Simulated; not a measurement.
# Ta_Li (0) in a 64-atom cell of LiTaF6 (R-3)

How does the lattice of LiTaF6 (R-3) respond to Ta_Li at charge 0, and which states lie at the filling edge? The model is a cell of 64 host atoms with 1 Li taken out and 1 Ta put in.

Main program and level: unnamed code; plane-wave PAW DFT, PBEsol; relaxation and single points of a defect supercell.

### Step 1. Starting point

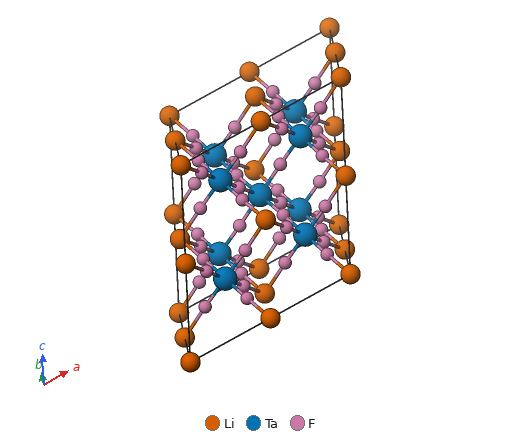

The starting structure, seen slightly off an axis (lithium orange, tantalum blue, fluorine pink). Bonds to atoms that aren't drawn are left out. Some periodic images of atoms are drawn too.

The cell holds 64 atoms: 7 Li, 9 Ta and 48 F. Its edges and angles: a = 11.134 Å, b = 11.134 Å, c = 11.134 Å, α = 60.0°, β = 60.0°, γ = 60.0°. It derives from LiTaF6 (space group R-3). Nearest the centre at fractional (0.250, 0.750, 0.750): Ta25 at 0.00 Å, F29 at 2.03 Å, F30 at 2.03 Å, F27 at 2.03 Å, F31 at 2.03 Å, F32 at 2.03 Å, F28 at 2.03 Å, Ta2 at 3.94 Å.

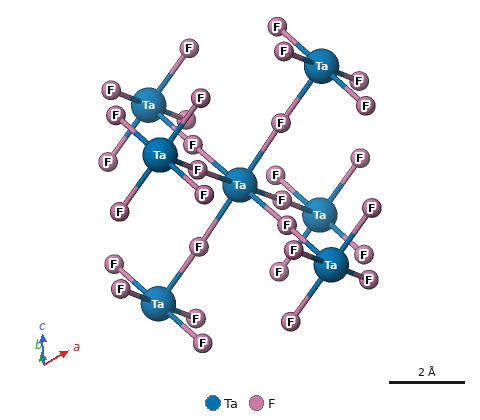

The atoms within 5 Å of the centre.

Structure file:

```xyz
64
Lattice="5.5634 3.2120 9.0934 -5.5634 3.2120 9.0934 0.0000 -6.4240 9.0934" Properties=species:S:1:pos:R:3 pbc="T T T"
Li    0.0000    0.0000    6.8200
Ta    0.0000    0.0000    0.0000
F     1.4170   -0.8578    7.9924
F    -1.4514   -0.7983    7.9924
F     0.0343    1.6561    7.9924
F    -1.4170    0.8578    5.6477
F     1.4514    0.7983    5.6477
F    -0.0343   -1.6561    5.6477
Li    0.0000   -3.2120   11.3667
Ta    0.0000   -3.2120    4.5467
F     1.4170   -4.0698   12.5391
F    -1.4514   -4.0103   12.5391
F     0.0343   -1.5559   12.5391
F    -1.4170   -2.3542   10.1944
F     1.4514   -2.4137   10.1944
F    -0.0343   -4.8681   10.1944
Li   -2.7817    1.6060   11.3667
Ta   -2.7817    1.6060    4.5467
F    -1.3646    0.7482   12.5391
F    -4.2331    0.8077   12.5391
F    -2.7474    3.2621   12.5391
F    -4.1987    2.4638   10.1944
F    -1.3303    2.4043   10.1944
F    -2.8160   -0.0501   10.1944
Ta   -2.7817   -1.6060   15.9134
Ta   -2.7817   -1.6060    9.0934
F    -1.3646   -2.4638   17.0858
F    -4.2331   -2.4043   17.0858
F    -2.7474    0.0501   17.0858
F    -4.1987   -0.7482   14.7411
F    -1.3303   -0.8077   14.7411
F    -2.8160   -3.2621   14.7411
Li    2.7817    1.6060   11.3667
Ta    2.7817    1.6060    4.5467
F     4.1987    0.7482   12.5391
F     1.3303    0.8077   12.5391
F     2.8160    3.2621   12.5391
F     1.3646    2.4638   10.1944
F     4.2331    2.4043   10.1944
F     2.7474   -0.0501   10.1944
Li    2.7817   -1.6060   15.9134
Ta    2.7817   -1.6060    9.0934
F     4.1987   -2.4638   17.0858
F     1.3303   -2.4043   17.0858
F     2.8160    0.0501   17.0858
F     1.3646   -0.7482   14.7411
F     4.2331   -0.8077   14.7411
F     2.7474   -3.2621   14.7411
Li    0.0000    3.2120   15.9134
Ta    0.0000    3.2120    9.0934
F     1.4170    2.3542   17.0858
F    -1.4514    2.4137   17.0858
F     0.0343    4.8681   17.0858
F    -1.4170    4.0698   14.7411
F     1.4514    4.0103   14.7411
F    -0.0343    1.5559   14.7411
Li    0.0000    0.0000   20.4601
Ta    0.0000    0.0000   13.6401
F     1.4170   -0.8578   21.6325
F    -1.4514   -0.7983   21.6325
F     0.0343    1.6561   21.6325
F    -1.4170    0.8578   19.2878
F     1.4514    0.7983   19.2878
F    -0.0343   -1.6561   19.2878
```

Known beforehand: the electronic dielectric constant, 2.05, and the static one, 6.02, from a response run on this crystal (DFPT, PBEsol) at that run's own cell.

The cell's shortest repeat is 11.1 Å.

### Step 2. Relaxing the atoms, PBEsol

Each atom starts 0.05 Å or so off its site in a random direction: a symmetric start keeps its symmetry, and would miss off-centre moves and Jahn–Teller distortions. Forces are taken at one point at (¼, ¼, ¼).

A first try with fixed occupations did not converge (60 cycles in all, 39 s). This run has a Fermi–Dirac width of 0.01 eV.

Contents of q0.relax_smeared/input.yaml:

```yaml
crystal:
  lattice:
    - [2.78168827, 1.60600849, 4.54669974]
    - [-2.78168827, 1.60600849, 4.54669974]
    - [0.0, -3.21201693, 4.54669976]
  atoms:
    - { symbol: Li, position: [0.5, 0.5, 0.5] }
    - { symbol: Ta, position: [0.0, 0.0, 0.0] }
    - { symbol: F, position: [0.75164152, 0.24222291, 0.76398235] }
    - { symbol: F, position: [0.24222291, 0.76398235, 0.75164152] }
    - { symbol: F, position: [0.76398235, 0.75164152, 0.24222291] }
    - { symbol: F, position: [0.24835848, 0.75777709, 0.23601765] }
    - { symbol: F, position: [0.75777709, 0.23601765, 0.24835848] }
    - { symbol: F, position: [0.23601765, 0.24835848, 0.75777709] }
  supercell: [2, 2, 2]
  defects: [{ substitution: { at: 24, symbol: Ta } }]
basis:
  ecutwfc: 420
  xc_grid: 2
hamiltonian:
  xc: pbesol
kpoints:
  mp_grid: { grid: [1, 1, 1], shift: [0.25, 0.25, 0.25] }
scf:
  occupations: { method: fermi_dirac, width: 0.01 }
  max_iter: 60
output:
  forces: true
  charged_corrections: { epsilon: 2.05, static_epsilon: 6.02 }
relax:
  f_tol: 0.02
  max_steps: 80
  random_displacement: { amplitude: 0.05, seed: 2259 }
checkpoint:
  write: "../q0.relax_smeared.run"
  compress: false
  write_wavefunctions: true
  write_every: 100000
```

Command:

```sh
dft run input.yaml --threads 4 --pin off --max-ram 7536MiB --backend cpu --events-out ev --progress --plain --runs-dir out
```

Numbers of over 12 decimals in the logs are rounded to 6 here.

Output:

```text
[... repeated set-up lines and file paths are left out, and long positions are rounded to six places ...]
Engine: dft, aarch64-unknown-linux-gnu
Pseudopotentials: kind: paw
Pseudopotential: Li, paw, valence charge 3, recommended cutoff 420 eV (normal), Li.paw
Pseudopotential: Ta, paw, valence charge 13, recommended cutoff 420 eV (normal), Ta.paw
Pseudopotential: F, paw, valence charge 7, recommended cutoff 420 eV (normal), F.paw
Functional definition: PBEsol
  exchange = pbesol_x
  correlation = pbesol_c
Crystal: 64 atoms, lattice volume = 974.976 Å³
Basis set: ecut = 420 eV, 19063 PW (Γ), exchange–correlation on 150×150×150 points (8 copies of the dense FFT grid, shifted against one another)
Bands: 301, of which v1, the nominal top of the filled ones, is band 237 counted from 1 (236 counted from 0)
Symmetry: 1 space group operations
k-points: 1
Non-local potential: Li, projectors of the file, l = 0: 3, l = 1: 2, l = 2: 1
Non-local potential: Ta, projectors of the file, l = 0: 3, l = 1: 2, l = 2: 2, l = 3: 1
Non-local potential: F, projectors of the file, l = 0: 2, l = 1: 2, l = 2: 1
PAW form: soft (Blöchl's): semilocal exchange-correlation on the pseudo side does not see the compensation charge
PAW frozen core: Ta, regenerated for the run's functional, and the local potential with it (the file was generated under x = pbe(κ = 0.804, μ = 0.219515), c = pbe(β = 0.066725))
PAW frozen core: F, regenerated for the run's functional, and the local potential with it (the file was generated under x = pbe(κ = 0.804, μ = 0.219515), c = pbe(β = 0.066725))
PAW one-centre angular grid: Li, 110 points (default); XC on 64 Gauss nodes
PAW one-centre angular grid: Ta, 590 points (default); XC on 64 Gauss nodes
PAW one-centre angular grid: F, 110 points (default); XC on 64 Gauss nodes
Initial density: superposition of atomic densities (neutral atoms: chi_scale 0, normalization atom), corrected by the library's trained network
Initial wavefunctions: pseudopotential atomic-orbital guess
Functional: x = pbesol(κ = 0.804, μ = 0.123457), c = pbesol(β = 0.046)
SCF iter   1: F=—  HF=-128166.376280 eV  |F-HF|=—  |Δ(HF+E_count)|=         —  Δρ=1.98e-2  dr2=5.93e0  ethr=1.77e-3  ⟨swp⟩=6.0  Hψ=1022  notcnv=0  defer=45
preconditioner: auto → LDOS  [insulator: Δε(μ)=0.042 eV  Ē_g=15.215 eV  σ=0.010 eV  W_gap=0.79  n_scr=258 (ndim 8)  ℏωp=23.4 eV  f_vac=0.279  D(μ)=39.51/eV (n_scr^D=330)  ε∞_Penn≈3.4  β→1.0]
SCF iter   2: F=—  HF=-128166.740836 eV  |F-HF|=—  |Δ(HF+E_count)|=   3.65e-1  Δρ=3.18e-2  dr2=6.65e0  ethr=1.25e-3  ⟨swp⟩=2.0  Hψ=597  notcnv=0  defer=43
SCF iter   3: F=—  HF=-128165.725754 eV  |F-HF|=—  |Δ(HF+E_count)|=    1.02e0  Δρ=1.67e-2  dr2=1.94e0  ethr=1.25e-3  ⟨swp⟩=2.0  Hψ=367  notcnv=0  defer=43
SCF iter   4: F=—  HF=-128165.560232 eV  |F-HF|=—  |Δ(HF+E_count)|=   1.66e-1  Δρ=1.20e-2  dr2=1.08e0  ethr=4.09e-4  ⟨swp⟩=2.0  Hψ=508  notcnv=0  defer=43
SCF iter   5: F=—  HF=-128165.457786 eV  |F-HF|=—  |Δ(HF+E_count)|=   1.02e-1  Δρ=9.98e-3  dr2=6.21e-1  ethr=2.27e-4  ⟨swp⟩=2.0  Hψ=350  notcnv=0  defer=43
SCF iter   6: F=—  HF=-128165.425368 eV  |F-HF|=—  |Δ(HF+E_count)|=   3.24e-2  Δρ=5.79e-3  dr2=2.11e-1  ethr=1.31e-4  ⟨swp⟩=2.0  Hψ=508  notcnv=0  defer=43
SCF iter   7: F=—  HF=-128165.424776 eV  |F-HF|=—  |Δ(HF+E_count)|=   5.92e-4  Δρ=5.18e-3  dr2=2.36e-1  ethr=4.46e-5  ⟨swp⟩=2.0  Hψ=508  notcnv=0  defer=43
SCF iter   8: F=—  HF=-128165.419101 eV  |F-HF|=—  |Δ(HF+E_count)|=   5.68e-3  Δρ=3.56e-3  dr2=1.20e-1  ethr=4.46e-5  ⟨swp⟩=2.0  Hψ=259  notcnv=0  defer=43
SCF iter   9: F=—  HF=-128165.414957 eV  |F-HF|=—  |Δ(HF+E_count)|=   4.14e-3  Δρ=1.43e-3  dr2=2.56e-2  ethr=2.52e-5  ⟨swp⟩=2.0  Hψ=259  notcnv=0  defer=43
SCF iter  10: F=—  HF=-128165.414377 eV  |F-HF|=—  |Δ(HF+E_count)|=   5.80e-4  Δρ=6.83e-4  dr2=7.84e-3  ethr=5.40e-6  ⟨swp⟩=2.0  Hψ=259  notcnv=0  defer=43
SCF iter  11: F=—  HF=-128165.415594 eV  |F-HF|=—  |Δ(HF+E_count)|=   1.22e-3  Δρ=7.53e-4  dr2=6.36e-3  ethr=1.65e-6  ⟨swp⟩=1.0  Hψ=301  notcnv=0  defer=43
SCF iter  12: F=—  HF=-128165.415585 eV  |F-HF|=—  |Δ(HF+E_count)|=   9.05e-6  Δρ=7.72e-4  dr2=8.17e-3  ethr=1.34e-6  ⟨swp⟩=2.0  Hψ=260  notcnv=0  defer=43
SCF iter  13: F=—  HF=-128165.415407 eV  |F-HF|=—  |Δ(HF+E_count)|=   1.78e-4  Δρ=4.18e-4  dr2=3.36e-3  ethr=1.34e-6  ⟨swp⟩=2.0  Hψ=260  notcnv=0  defer=43
SCF iter  14: F=—  HF=-128165.415349 eV  |F-HF|=—  |Δ(HF+E_count)|=   5.78e-5  Δρ=4.71e-4  dr2=3.44e-3  ethr=7.09e-7  ⟨swp⟩=2.0  Hψ=261  notcnv=0  defer=43
SCF iter  15: F=—  HF=-128165.415294 eV  |F-HF|=—  |Δ(HF+E_count)|=   5.52e-5  Δρ=5.91e-4  dr2=2.99e-3  ethr=7.09e-7  ⟨swp⟩=2.0  Hψ=261  notcnv=0  defer=43
SCF iter  16: F=—  HF=-128165.415174 eV  |F-HF|=—  |Δ(HF+E_count)|=   1.20e-4  Δρ=3.64e-4  dr2=1.54e-3  ethr=6.30e-7  ⟨swp⟩=2.0  Hψ=261  notcnv=0  defer=43
SCF iter  17: F=—  HF=-128165.415123 eV  |F-HF|=—  |Δ(HF+E_count)|=   5.15e-5  Δρ=2.47e-4  dr2=1.06e-3  ethr=3.24e-7  ⟨swp⟩=2.0  Hψ=261  notcnv=0  defer=43
SCF iter  18: F=—  HF=-128165.415098 eV  |F-HF|=—  |Δ(HF+E_count)|=   2.49e-5  Δρ=2.62e-4  dr2=7.90e-4  ethr=2.24e-7  ⟨swp⟩=2.0  Hψ=260  notcnv=0  defer=43
SCF iter  19: F=—  HF=-128165.415085 eV  |F-HF|=—  |Δ(HF+E_count)|=   1.28e-5  Δρ=2.06e-4  dr2=6.65e-4  ethr=1.67e-7  ⟨swp⟩=2.0  Hψ=261  notcnv=0  defer=43
SCF iter  20: F=—  HF=-128165.415064 eV  |F-HF|=—  |Δ(HF+E_count)|=   2.15e-5  Δρ=1.36e-4  dr2=4.29e-4  ethr=1.40e-7  ⟨swp⟩=2.0  Hψ=260  notcnv=0  defer=43
SCF iter  21: F=—  HF=-128165.415057 eV  |F-HF|=—  |Δ(HF+E_count)|=   6.69e-6  Δρ=1.39e-4  dr2=4.07e-4  ethr=9.05e-8  ⟨swp⟩=1.0  Hψ=258  notcnv=0  defer=43
SCF iter  22: F=—  HF=-128165.415054 eV  |F-HF|=—  |Δ(HF+E_count)|=   2.76e-6  Δρ=1.35e-4  dr2=3.59e-4  ethr=8.58e-8  ⟨swp⟩=1.0  Hψ=258  notcnv=0  defer=43
SCF iter  23: F=—  HF=-128165.415050 eV  |F-HF|=—  |Δ(HF+E_count)|=   4.46e-6  Δρ=9.79e-5  dr2=2.38e-4  ethr=7.57e-8  ⟨swp⟩=2.0  Hψ=260  notcnv=0  defer=43
SCF iter  24: F=—  HF=-128165.415044 eV  |F-HF|=—  |Δ(HF+E_count)|=   6.20e-6  Δρ=9.78e-5  dr2=1.57e-4  ethr=5.03e-8  ⟨swp⟩=2.0  Hψ=261  notcnv=0  defer=43
SCF iter  25: F=—  HF=-128165.415036 eV  |F-HF|=—  |Δ(HF+E_count)|=   7.72e-6  Δρ=8.67e-5  dr2=1.16e-4  ethr=3.31e-8  ⟨swp⟩=2.0  Hψ=261  notcnv=0  defer=43
SCF iter  26: F=—  HF=-128165.415032 eV  |F-HF|=—  |Δ(HF+E_count)|=   3.33e-6  Δρ=6.89e-5  dr2=7.88e-5  ethr=2.45e-8  ⟨swp⟩=2.0  Hψ=260  notcnv=0  defer=43
SCF iter  27: F=—  HF=-128165.415033 eV  |F-HF|=—  |Δ(HF+E_count)|=   6.99e-7  Δρ=8.15e-5  dr2=8.23e-5  ethr=1.66e-8  ⟨swp⟩=2.0  Hψ=259  notcnv=0  defer=43
SCF iter  28: F=—  HF=-128165.415031 eV  |F-HF|=—  |Δ(HF+E_count)|=   2.46e-6  Δρ=5.83e-5  dr2=5.20e-5  ethr=1.66e-8  ⟨swp⟩=2.0  Hψ=261  notcnv=0  defer=43
SCF iter  29: F=—  HF=-128165.415028 eV  |F-HF|=—  |Δ(HF+E_count)|=   2.34e-6  Δρ=4.57e-5  dr2=3.15e-5  ethr=1.10e-8  ⟨swp⟩=1.0  Hψ=258  notcnv=0  defer=43
SCF iter  30: F=—  HF=-128165.415029 eV  |F-HF|=—  |Δ(HF+E_count)|=   7.39e-7  Δρ=4.01e-5  dr2=2.75e-5  ethr=6.64e-9  ⟨swp⟩=1.0  Hψ=301  notcnv=0  defer=43
SCF iter  31: F=—  HF=-128165.415030 eV  |F-HF|=—  |Δ(HF+E_count)|=   5.11e-7  Δρ=3.71e-5  dr2=2.36e-5  ethr=5.80e-9  ⟨swp⟩=1.0  Hψ=258  notcnv=0  defer=43
SCF iter  32: F=—  HF=-128165.415029 eV  |F-HF|=—  |Δ(HF+E_count)|=   2.57e-7  Δρ=3.32e-5  dr2=1.86e-5  ethr=4.98e-9  ⟨swp⟩=1.0  Hψ=258  notcnv=0  defer=43
SCF iter  33: F=—  HF=-128165.415028 eV  |F-HF|=—  |Δ(HF+E_count)|=   9.23e-7  Δρ=3.89e-5  dr2=1.59e-5  ethr=3.92e-9  ⟨swp⟩=2.0  Hψ=260  notcnv=0  defer=43
SCF iter  34: F=-128165.415021 eV  HF=-128165.415027 eV  |F-HF|=6.35e-6  |Δ(HF+E_count)|=   1.06e-6  Δρ=2.69e-5  dr2=9.04e-6  ethr=2.11e-9  ⟨swp⟩=2.0  Hψ=774  notcnv=0
SCF 1 converged in 34 iterations: F = -128165.415021 eV  dr2 = 9.04e-6
  greatest PAW one-centre occupation: 1.000 electrons in one spin orbital (limit 2), on the Ta atom at site 25 (counted from 0), in its partial waves of l = 0
relax step   1: F+E_penalty+E_count = -128165.41502102 eV  Δ(F+E_penalty+E_count) = +0.000e0 eV  max|allowed force component| = 4.548e0 eV/Å  Δτ_max = 0.0000 Å  (34 SCF iters, dr2 threshold 1.00e-5 eV, accepted)
[... the SCF cycles and remarks between the steps are left out from here to the last step ...]
relax step   2: F+E_penalty+E_count = -128167.02564146 eV  Δ(F+E_penalty+E_count) = -1.611e0 eV  max|allowed force component| = 1.112e0 eV/Å  Δτ_max = 0.0967 Å  (29 SCF iters, dr2 threshold 1.00e-4 eV, accepted)
relax step   3: F+E_penalty+E_count = -128167.25142352 eV  Δ(F+E_penalty+E_count) = -2.258e-1 eV  max|allowed force component| = 1.256e-1 eV/Å  Δτ_max = 0.0629 Å  (18 SCF iters, dr2 threshold 7.73e-5 eV, accepted)
relax step   4: F+E_penalty+E_count = -128167.25453560 eV  Δ(F+E_penalty+E_count) = -3.112e-3 eV  max|allowed force component| = 1.246e-2 eV/Å  Δτ_max = 0.0141 Å  (26 SCF iters, dr2 threshold 9.85e-7 eV, accepted)
iter 1 solved again at ethr=1.74e-10 eV; its pass at ethr=3.10e-3 eV (dr2=8.23e-7 eV) is discarded
SCF iter   1: F=—  HF=-128167.254500 eV  |F-HF|=—  |Δ(HF+E_count)|=         —  Δρ=7.82e-6  dr2=8.26e-7  ethr=1.74e-10  ⟨swp⟩=2.0  Hψ=832  notcnv=0  defer=42
SCF iter   2: F=—  HF=-128167.254536 eV  |F-HF|=—  |Δ(HF+E_count)|=   3.64e-5  Δρ=1.74e-5  dr2=2.08e-6  ethr=1.74e-10  ⟨swp⟩=2.0  Hψ=497  notcnv=0  defer=42
SCF iter   3: F=—  HF=-128167.254536 eV  |F-HF|=—  |Δ(HF+E_count)|=   2.91e-8  Δρ=1.39e-5  dr2=1.46e-6  ethr=1.74e-10  ⟨swp⟩=2.0  Hψ=489  notcnv=0  defer=42
SCF iter   4: F=—  HF=-128167.254536 eV  |F-HF|=—  |Δ(HF+E_count)|=   4.73e-8  Δρ=5.85e-6  dr2=5.33e-7  ethr=1.74e-10  ⟨swp⟩=2.0  Hψ=262  notcnv=0  defer=42
SCF iter   5: F=—  HF=-128167.254536 eV  |F-HF|=—  |Δ(HF+E_count)|=   2.88e-9  Δρ=1.28e-5  dr2=1.24e-6  ethr=1.12e-10  ⟨swp⟩=2.0  Hψ=489  notcnv=0  defer=42  recentre
SCF iter   6: F=—  HF=-128167.254536 eV  |F-HF|=—  |Δ(HF+E_count)|=   4.80e-8  Δρ=4.03e-6  dr2=2.62e-7  ethr=1.12e-10  ⟨swp⟩=2.0  Hψ=489  notcnv=0  defer=42
SCF iter   7: F=—  HF=-128167.254536 eV  |F-HF|=—  |Δ(HF+E_count)|=   9.79e-9  Δρ=3.51e-6  dr2=2.13e-7  ethr=5.54e-11  ⟨swp⟩=2.0  Hψ=488  notcnv=0  defer=42
SCF iter   8: F=—  HF=-128167.254536 eV  |F-HF|=—  |Δ(HF+E_count)|=   3.13e-9  Δρ=2.31e-6  dr2=1.43e-7  ethr=4.49e-11  ⟨swp⟩=1.0  Hψ=259  notcnv=0  defer=42
SCF iter   9: F=—  HF=-128167.254536 eV  |F-HF|=—  |Δ(HF+E_count)|=   5.33e-9  Δρ=2.14e-6  dr2=1.10e-7  ethr=3.01e-11  ⟨swp⟩=1.0  Hψ=259  notcnv=0  defer=42
SCF iter  10: F=-128167.254536 eV  HF=-128167.254536 eV  |F-HF|=7.11e-8  |Δ(HF+E_count)|=  6.40e-10  Δρ=2.11e-6  dr2=8.28e-8  ethr=2.11e-11  ⟨swp⟩=3.0  Hψ=773  notcnv=0
SCF 5 converged in 10 iterations: F = -128167.254536 eV  dr2 = 8.28e-8
relax step   5: F+E_penalty+E_count = -128167.25453612 eV  Δ(F+E_penalty+E_count) = -5.192e-7 eV  max|allowed force component| = 1.253e-2 eV/Å  Δτ_max = 0.0000 Å  (10 SCF iters, accepted)
NSCF: frozen V_eff on 1 k-points
the band table was solved once a step of the walk had ended and its energy, with any forces and stress, was formed, with the checks that follow a solve (1105 applications of the Hamiltonian). They found nothing against the state; [...]
SCF converged after 10 iterations
Free energy (F): -128167.254536 eV
Harris-Foulkes:  -128167.254536 eV  (|F-HF|=7.11e-8)
Internal energy: -128167.216376 eV  (E = F + TS)
E sigma→0 (E₀):  -128167.235456 eV
Entropy (-TS):   -0.038160 eV (-0.596 meV/atom)
Fermi energy:    5.392483 eV
--- Per-component energies (eV) ---
  E_band       = -6093.807922
  E_kinetic    = 13293.214502
  E_local      = -48418.079377  (includes V_loc(G=0)·N_el)
  E_nonlocal   = 3463.320511
  E_hartree    = 18300.091792
  E_xc         = -5768.750189
  E_vxc        = -6753.144581  (∫ρ·V_xc dr)
  E_paw        = -83888.603510  (= ΣΔE_a)
  E_vpaw       = -4279.400249  (= ΣTr[D̂ρ^β])
  E_aug_tail   = 0.099280  (compensation charges beyond the density's cutoff)
  E_ewald      = -25152.469450
  E_core_change = 3.960065  (= ΣΔE_core)
  E_smearing   = -0.038160  (= −TS)
  E_closure    = -0.000000  (closes the sum)
  Σ components = -128167.254536   (vs F -128167.254536, Δ=0.00e0)
--- Forces (eV/Å), atoms counted from 1 ---
  atom   1  Li     0.00219532    -0.00033164    -0.00067486
  atom   2  Ta    -0.00327369     0.00488494     0.00106306
  [... 22 atoms left out ...]
  atom  25  Ta     0.00018762     0.00118168    -0.00080307
  [... 1 atom left out ...]
  atom  27  F     -0.00223532     0.00300754    -0.00453578
  atom  28  F      0.00289097    -0.00263679     0.00108205
  atom  29  F      0.00011514    -0.00186831    -0.00332730
  atom  30  F      0.00711079    -0.00165462    -0.00065691
  atom  31  F      0.00267125     0.00567574     0.00218740
  atom  32  F     -0.00636390    -0.00355783     0.00095907
  [... 9 atoms left out ...]
  atom  42  Ta    -0.00175153     0.00592780     0.00238568
  [... 7 atoms left out ...]
  atom  50  Ta     0.00008417    -0.00138693     0.00084328
  [... 14 atoms left out ...]
  max |Σ_I F_I| component: 2.93e-6 eV/Å
--- Band table (eV) ---
  k-point 0: bands = ["-66.5513", "-66.5452", "-66.1577", "-66.1572", [... 293 left out ...] "11.9099", "11.9112", "12.7594", "12.7615"]
--- Relaxed structure (5 steps of the walk, 5 accepted, 0 SCFs on fresh bases) ---
  F+E_penalty+E_count = -128167.25453612 eV   max|allowed force component| = 1.253e-2 eV/Å
  atoms:
    - { symbol: Li, position: [0.249861, 0.249991, 0.250003] }
    - { symbol: Ta, position: [-0.006845, 0.005745, 0.006617] }
    [... 22 atoms left out ...]
    - { symbol: Ta, position: [0.249781, 0.749891, 0.750151] }
    [... 1 atom left out ...]
    - { symbol: F, position: [0.375586, 0.620150, 0.881872] }
    - { symbol: F, position: [0.120512, 0.880819, 0.876671] }
    - { symbol: F, position: [0.381473, 0.875686, 0.621791] }
    - { symbol: F, position: [0.123891, 0.879871, 0.618519] }
    - { symbol: F, position: [0.378831, 0.618978, 0.623601] }
    - { symbol: F, position: [0.118339, 0.623879, 0.878349] }
    [... 9 atoms left out ...]
    - { symbol: Ta, position: [0.505565, 0.006442, 0.493464] }
    [... 7 atoms left out ...]
    - { symbol: Ta, position: [0.506590, 0.493405, 0.005756] }
    [... 14 atoms left out ...]
```

Run time: 2.2 min. Hardware: 4 threads of Arm Neoverse V2, shared host; peak memory 1.9 GiB; 8.4 min of CPU time.

(Part 1 of 2 ends here.)

[Logs are printed without paths, hosts, clocks, repeated set-up lines and the standing remarks that a program may print on its own settings, such as how far it seeks lower states.]

[Hosts, paths, dates, database ids (printed as entryN), source tags and the programs' standing remarks are cut or masked in the printed files.]

[A defect's name tells the site on which it was built; relaxed atoms can leave that site.]

[For some hosts the program warned that the k-mesh of the response run may be too coarse for force constants and the static dielectric constant; such warnings are not shown here.]
